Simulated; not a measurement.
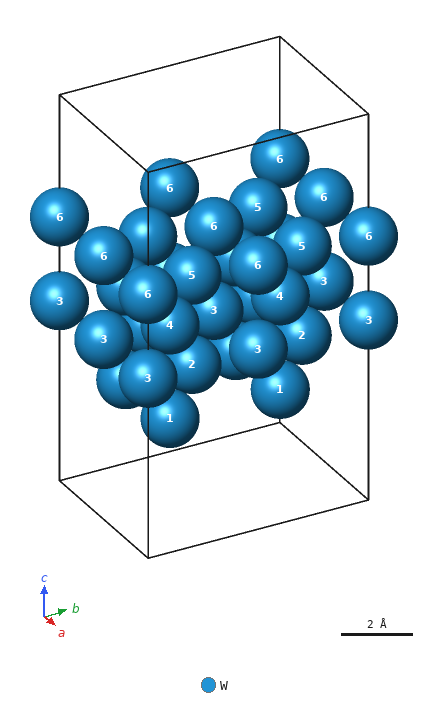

Fig. 1: The input geometry (spheres-only view of the 2 × 2 repeat of the cell, with the vacuum cut short, seen slightly off an axis; atoms are numbered from 1 in the order of the input). An atom can appear more than once, as a periodic image.

## Run report: W, single-point calculation

System: W (slab, 6 atoms in the cell).
Method: DFT PBE, scalar-relativistic, plane waves, PAW, PAW set soft_1, no spin polarisation.

The structure derives from an entry of the Crystallography Open Database. Figures and captions count atoms from 1; the log counts them from 0 in places.

## What the program printed
```
Engine: dft, aarch64-unknown-linux-gnu
Pseudopotentials: kind: paw
Pseudopotential: W, paw, valence charge 14, recommended cutoff 420 eV (normal), [file]
Functional definition: PBE
  parameter kappa = 0.804
  parameter beta = 0.06672455060314922
  exchange = pbe_x(kappa = kappa, mu = beta*pi^2/3)
  correlation = pbe_c(beta = beta)
Crystal: 6 atoms, lattice volume = 347.465 Å³
Basis set: ecut = 420 eV, 6805 PW (Γ), exchange–correlation on 64×64×270 points (8 copies of the dense FFT grid, shifted against one another)
Bands: 51, of which v1, the nominal top of the filled ones, is band 42 counted from 1 (41 counted from 0)
Symmetry: 6 space group operations
Space group: P3m1 (ITA 156), of the structure as read, at distance tolerance 7.0e-5 Å
k-points: 7 of 36 (time reversal used)
Non-local potential: W, projectors of the file, l = 0: 3, l = 1: 2, l = 2: 2, l = 3: 1
PAW form: soft (Blöchl's): semilocal exchange-correlation on the pseudo side does not see the compensation charge
PAW one-centre angular grid: W, 590 points (default); XC on 64 Gauss nodes
Initial density: superposition of atomic densities (neutral atoms: chi_scale 0, normalization atom)
Initial wavefunctions: pseudopotential atomic-orbital guess
Functional: x = pbe(κ = 0.804, μ = 0.2195149727645171), c = pbe(β = 0.06672455060314922)
SCF iter   1: F=—  HF=-62312.032953 eV  |F-HF|=—  |Δ(HF+E_count)|=         —  Δρ=4.30e-2  dr2=3.47e1  ethr=3.10e-3  p=-0.000 e·Å  D=-4.50e-7 V/Å  ΔV_dip=0.00 eV  dr2_dipole=9.28e-1  V_vac-E_F(+/−)=6.70/6.70 eV  ⟨swp⟩=9.7  Hψ=1765  notcnv=0
efield: sawtooth ramp at fractional position 0.7905 (placed from the atoms, in the widest stretch of the axis that holds none; the zero of the levels goes with the place), width 0.0400; the density the first Hamiltonian is built on has a dipole p = -0.000 e·Å; the dipole correction subtracts the counter field D = -4.50e-7 V/Å, which shifts the + side's vacuum level by +0.00 eV against the − side's; the planar-averaged density in the ramp window peaks in size at 3.8e-7 e/Å³
preconditioner: auto → LDOS  [metal: Δε(μ)=0.069 eV  Ē_g=4.783 eV  σ=0.100 eV  W_gap=0.37  n_scr=66 (ndim 8)  ℏωp=12.0 eV  f_vac=0.598  D(μ)=2.32/eV (n_scr^D=6)  β→1.0]
SCF iter   2: F=—  HF=-62328.235752 eV  |F-HF|=—  |Δ(HF+E_count)|=    1.62e1  Δρ=9.57e-2  dr2=4.00e2  ethr=3.10e-3  p=-0.321 e·Å  D=-1.67e-1 V/Å  ΔV_dip=3.31 eV  dr2_dipole=7.87e1  V_vac-E_F(+/−)=2.25/-1.05 eV  ⟨swp⟩=11.9  Hψ=1883  notcnv=0  defer=25  recentre
SCF iter   3: F=—  HF=-62308.489398 eV  |F-HF|=—  |Δ(HF+E_count)|=    1.97e1  Δρ=2.30e-2  dr2=1.07e1  ethr=3.10e-3  p=-0.039 e·Å  D=-2.05e-2 V/Å  ΔV_dip=0.41 eV  dr2_dipole=3.98e-1  V_vac-E_F(+/−)=6.05/5.66 eV  ⟨swp⟩=7.7  Hψ=1299  notcnv=0  defer=14
SCF iter   4: F=—  HF=-62307.227217 eV  |F-HF|=—  |Δ(HF+E_count)|=    1.26e0  Δρ=5.03e-3  dr2=3.25e-1  ethr=3.10e-3  p=0.096 e·Å  D=4.99e-2 V/Å  ΔV_dip=-0.99 eV  dr2_dipole=2.03e-4  V_vac-E_F(+/−)=4.55/5.54 eV  ⟨swp⟩=6.4  Hψ=782  notcnv=0  defer=17
SCF iter   5: F=—  HF=-62307.178165 eV  |F-HF|=—  |Δ(HF+E_count)|=   4.91e-2  Δρ=2.17e-3  dr2=1.02e-1  ethr=3.86e-4  p=0.015 e·Å  D=7.72e-3 V/Å  ΔV_dip=-0.15 eV  dr2_dipole=1.03e-2  V_vac-E_F(+/−)=4.37/4.52 eV  ⟨swp⟩=3.0  Hψ=681  notcnv=0  defer=17
SCF iter   6: F=—  HF=-62307.176187 eV  |F-HF|=—  |Δ(HF+E_count)|=   1.98e-3  Δρ=1.42e-3  dr2=1.98e-2  ethr=1.22e-4  p=-0.060 e·Å  D=-3.13e-2 V/Å  ΔV_dip=0.62 eV  dr2_dipole=7.46e-3  V_vac-E_F(+/−)=4.22/3.61 eV  ⟨swp⟩=2.1  Hψ=494  notcnv=0  defer=17
SCF iter   7: F=—  HF=-62307.173632 eV  |F-HF|=—  |Δ(HF+E_count)|=   2.56e-3  Δρ=3.82e-4  dr2=1.24e-3  ethr=2.35e-5  p=-0.061 e·Å  D=-3.17e-2 V/Å  ΔV_dip=0.63 eV  dr2_dipole=8.91e-4  V_vac-E_F(+/−)=4.17/3.54 eV  ⟨swp⟩=2.3  Hψ=522  notcnv=0  defer=17
SCF iter   8: F=—  HF=-62307.173557 eV  |F-HF|=—  |Δ(HF+E_count)|=   7.49e-5  Δρ=1.87e-4  dr2=5.31e-4  ethr=1.48e-6  p=-0.039 e·Å  D=-2.02e-2 V/Å  ΔV_dip=0.40 eV  dr2_dipole=2.35e-4  V_vac-E_F(+/−)=4.16/3.77 eV  ⟨swp⟩=3.0  Hψ=653  notcnv=0  defer=17
SCF iter   9: F=—  HF=-62307.173723 eV  |F-HF|=—  |Δ(HF+E_count)|=   1.66e-4  Δρ=6.14e-5  dr2=2.91e-5  ethr=6.32e-7  p=-0.031 e·Å  D=-1.63e-2 V/Å  ΔV_dip=0.32 eV  dr2_dipole=2.75e-6  V_vac-E_F(+/−)=4.16/3.84 eV  ⟨swp⟩=2.6  Hψ=470  notcnv=0  defer=17
SCF iter  10: F=—  HF=-62307.174061 eV  |F-HF|=—  |Δ(HF+E_count)|=   3.38e-4  Δρ=1.71e-5  dr2=2.88e-6  ethr=3.46e-8  p=-0.031 e·Å  D=-1.63e-2 V/Å  ΔV_dip=0.32 eV  dr2_dipole=8.04e-8  V_vac-E_F(+/−)=4.16/3.84 eV  ⟨swp⟩=2.6  Hψ=565  notcnv=0  defer=17
SCF iter  11: F=—  HF=-62307.174063 eV  |F-HF|=—  |Δ(HF+E_count)|=   1.99e-6  Δρ=8.83e-6  dr2=8.45e-7  ethr=3.43e-9  p=-0.031 e·Å  D=-1.63e-2 V/Å  ΔV_dip=0.32 eV  dr2_dipole=8.09e-9  V_vac-E_F(+/−)=4.16/3.84 eV  ⟨swp⟩=2.1  Hψ=475  notcnv=0  defer=17
SCF iter  12: F=—  HF=-62307.174063 eV  |F-HF|=—  |Δ(HF+E_count)|=   1.82e-7  Δρ=2.72e-6  dr2=1.02e-7  ethr=1.19e-10  p=-0.031 e·Å  D=-1.63e-2 V/Å  ΔV_dip=0.32 eV  dr2_dipole=1.74e-8  V_vac-E_F(+/−)=4.16/3.84 eV  ⟨swp⟩=18.9  Hψ=2255  notcnv=0
SCF iter  13: F=-62307.174063 eV  HF=-62307.174063 eV  |F-HF|=2.72e-9  |Δ(HF+E_count)|=   4.28e-8  Δρ=1.33e-6  dr2=2.19e-8  ethr=1.19e-10  p=-0.031 e·Å  D=-1.63e-2 V/Å  ΔV_dip=0.32 eV  dr2_dipole=3.61e-9  V_vac-E_F(+/−)=4.16/3.84 eV  ⟨swp⟩=5.1  Hψ=1149  notcnv=0
SCF 1 converged in 13 iterations: F = -62307.174063 eV  dr2 = 2.19e-8
  greatest PAW one-centre occupation: 0.999 electrons in one spin orbital (limit 2), on the W atom at site 4 (counted from 0), in its partial waves of l = 0
```

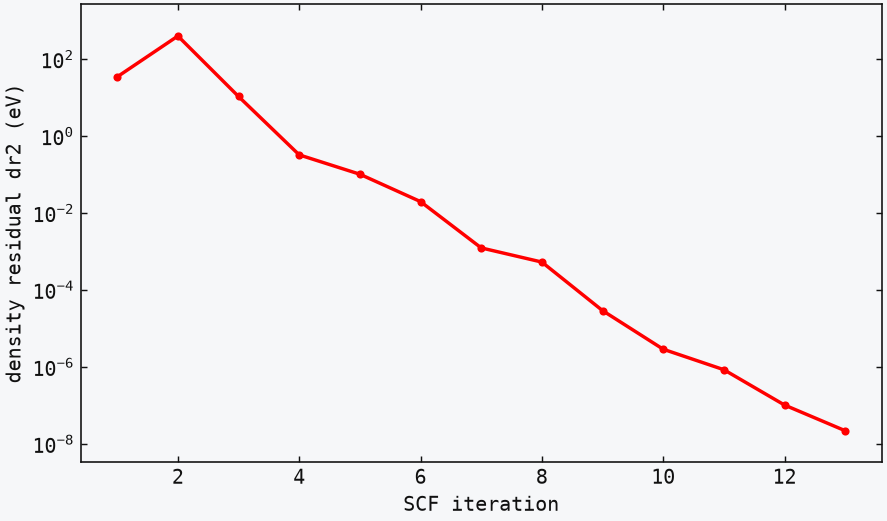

Fig. 2: Convergence of the self-consistent field: density residual dr2 against the SCF iteration. The residual comes down, with one marked jump up, by a factor of about 10, at step 2.

```
SCF converged after 13 iterations
Free energy (F): -62307.174063 eV
Harris-Foulkes:  -62307.174063 eV  (|F-HF|=2.72e-9)
Internal energy: -62307.116526 eV  (E = F + TS)
E sigma→0 (E₀):  -62307.145295 eV
Entropy (-TS):   -0.057537 eV (-9.590 meV/atom)
Fermi energy:    3.242869 eV
Dipole field:    D = -0.016332 V/Å  (p = -0.031360 e·Å, saw-weighted, corrected)
Work function:   Φ+ = 4.1600 eV   Φ− = 3.8367 eV
Levels:          The Fermi level and band energies are counted from a zero that moves with the ramp; work functions are not
--- Per-component energies (eV) ---
  E_band       = -2079.180239
  E_kinetic    = 2518.747858
  E_local      = -68220.016673  (includes V_loc(G=0)·N_el)
  E_nonlocal   = -148.025240
  E_hartree    = 33059.587390
  E_xc         = -1595.651669
  E_vxc        = -1373.826679  (∫ρ·V_xc dr)
  E_paw        = -51467.186087  (= ΣΔE_a)
  E_vpaw       = -975.319655  (= ΣTr[D̂ρ^β])
  E_aug_tail   = 0.000890  (compensation charges beyond the density's cutoff)
  E_efield     = 0.000256  (sawtooth field / dipole correction)
  E_vefield    = 0.100894  (∫n·V_field dr)
  E_ewald      = 23545.426748
  E_smearing   = -0.057537  (= −TS)
  E_closure    = -0.000000  (closes the sum)
  Σ components = -62307.174063   (vs F -62307.174063, Δ=0.00e0)
--- Forces (eV/Å), atoms counted from 1 ---
  atom   1  W      0.00000000    -0.00000000     2.29774055
  atom   2  W     -0.00000000     0.00000000    -0.32124390
  atom   3  W     -0.00000000     0.00000000    -2.06376533
  atom   4  W      0.00000000    -0.00000000     0.03895212
  atom   5  W     -0.00000000    -0.00000000    -0.07501277
  atom   6  W     -0.00000000     0.00000000     0.12343394
  max |Σ_I F_I| component: 1.05e-4 eV/Å
--- Band table (eV; the first three rows and the last of 7) ---
  k-point 0: bands = ["-70.7387", "-70.6458", "-70.6158", "-70.4621", "-70.4438", "-70.3305", "-35.3985", "-35.2529", "-35.2529", "-35.1453", "-35.0862", "-35.0862", "-35.0391", "-34.9150", "-34.9150", "-34.7108", "-34.7108", "-34.7009", "-34.3619", "-34.3599", "-34.3599", "-34.2633", "-34.2208", "-34.2208", "-4.9611", "-2.0183", "-1.6042", "-1.6042", "0.1081", "0.1081", "0.3436", "0.5189", "0.6537", "0.6537", "1.1835", "1.2755", "1.2755", "2.0171", "2.0171", "2.2566", "2.2566", "2.3753", "3.0709", "4.7966", "4.7966", "4.9401", "4.9401", "4.9749", "5.6324", "5.6324", "5.9406"]
  k-point 1: bands = ["-70.7322", "-70.6442", "-70.6191", "-70.4586", "-70.4474", "-70.3356", "-35.4310", "-35.3469", "-35.2872", "-35.1749", "-35.0649", "-35.0282", "-34.9814", "-34.8969", "-34.8625", "-34.7084", "-34.6937", "-34.6587", "-34.4161", "-34.3579", "-34.3569", "-34.2661", "-34.2478", "-34.2186", "-4.5624", "-1.9293", "-1.4721", "-1.3753", "-0.4164", "-0.1982", "0.0502", "0.3483", "0.6755", "0.7475", "1.3188", "1.3258", "1.6213", "2.0285", "2.2046", "2.3695", "2.5042", "2.7412", "3.3492", "4.3476", "4.4418", "4.8427", "4.9400", "5.0156", "5.3755", "5.4575", "5.9707"]
  k-point 2: bands = ["-70.7179", "-70.6410", "-70.6263", "-70.4550", "-70.4504", "-70.3469", "-35.4956", "-35.4535", "-35.2784", "-35.1937", "-35.0691", "-35.0338", "-34.8700", "-34.8167", "-34.7801", "-34.7324", "-34.6610", "-34.6224", "-34.5173", "-34.3759", "-34.3572", "-34.2865", "-34.2365", "-34.2133", "-3.5088", "-1.8011", "-1.5786", "-0.8743", "-0.7383", "-0.5420", "0.0829", "0.3878", "0.6343", "0.7567", "1.1169", "1.2467", "1.3664", "2.0097", "2.1532", "2.9399", "2.9911", "3.1494", "3.2687", "3.8611", "4.3923", "4.6327", "4.7947", "4.9195", "5.2176", "5.2831", "5.8655"]
  k-point 6: bands = ["-70.7064", "-70.6383", "-70.6320", "-70.4614", "-70.4427", "-70.3571", "-35.5410", "-35.3962", "-35.3299", "-35.1403", "-35.1298", "-35.0215", "-34.9342", "-34.8791", "-34.7743", "-34.6587", "-34.6491", "-34.5668", "-34.4546", "-34.4083", "-34.3801", "-34.2692", "-34.2464", "-34.2098", "-2.0655", "-1.9962", "-1.9013", "-1.0144", "-0.8554", "-0.7903", "0.5936", "0.7733", "0.9744", "1.0159", "1.1220", "1.1630", "1.9534", "1.9771", "2.0857", "2.3608", "2.4137", "2.9381", "3.4964", "3.9369", "3.9523", "3.9776", "4.4972", "4.6414", "4.7489", "4.8412", "5.3543"]
```

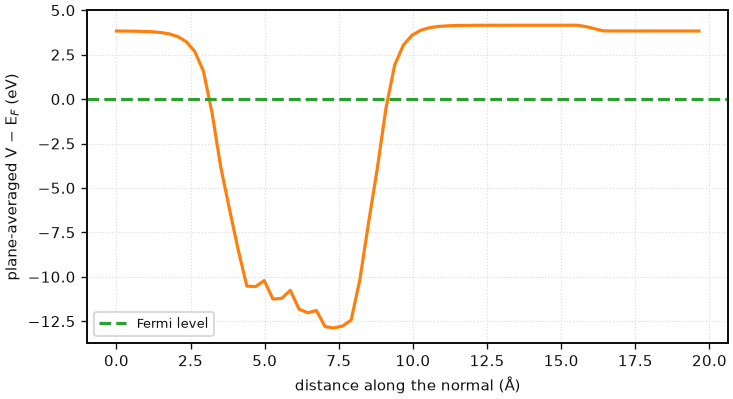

Fig. 3: Plane average of the electrostatic potential energy of an electron across the cell, from the Fermi level. The vacuum level lies 4.16 eV above the Fermi level on the upper side and 3.84 eV on the lower.

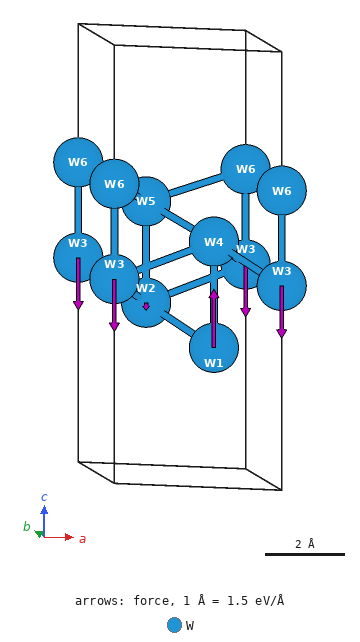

Fig. 4: Forces on the atoms as pink arrows (ball-and-stick view of the cell of the calculation, with the vacuum cut short, seen slightly off an axis; atoms are numbered from 1 in the order of the input); the smallest are left out. The largest act on W1 (2.30 eV/Å); W3 (2.06 eV/Å). The geometry is not a stationary point of this energy.

This output came from the following input.

## Input file
```yaml
crystal:
  lattice:
    - [4.5024305478, 0.0, 0.0]
    - [-2.2512152739, 3.8992192331, 0.0]
    - [0.0, 0.0, 19.7918296583]
  atoms:
    - { symbol: W, position: [0.6666666667, 0.3333333333, 0.2021035988] }
    - { symbol: W, position: [0.3333333333, 0.6666666667, 0.2485396687] }
    - { symbol: W, position: [0.0, 0.0, 0.2949757387] }
    - { symbol: W, position: [0.6666666667, 0.3333333333, 0.3403694711] }
    - { symbol: W, position: [0.3333333333, 0.6666666667, 0.3804092823] }
    - { symbol: W, position: [0.0, 0.0, 0.4189521536] }
basis:
  ecutwfc: 420
kpoints:
  mp_grid: { grid: [6, 6, 1] }
hamiltonian:
  xc: pbe
  pseudopotentials: { kind: paw, paw: { folder: soft_1 } }
scf:
  occupations: { method: gaussian, width: 0.1 }
output:
  forces: true
  eigenvalues: true
efield:
  axis: 3
  dipole_correction: true
  ramp_width: 0.04
```

Command:
```bash
dft run input.yaml --threads 2 --pin off --max-ram 6144MiB --backend cpu --events-out ev --progress --plain --runs-dir out
```

## Summary

| quantity | value |
| --- | --- |
| outcome | converged |
| electrons treated | 84 |
| free energy | −62307.1741 eV |
| work function, top face | 4.16 eV |
| work function, bottom face | 3.84 eV |
| Fermi energy | 3.243 eV |
| gap on the k-point mesh | none (metallic) |
| work function (upper face) | 4.16 eV |
| largest force (length of the vector) | 2.298 eV/Å |
| hardware | 2 threads of Arm Neoverse V1, 24 GiB of memory available, shared host |
| wall time | 11 s (CPU time 21 s) |
| peak memory | 0.52 GiB |

## Remarks

Spin–orbit coupling is left out, which matters for W.
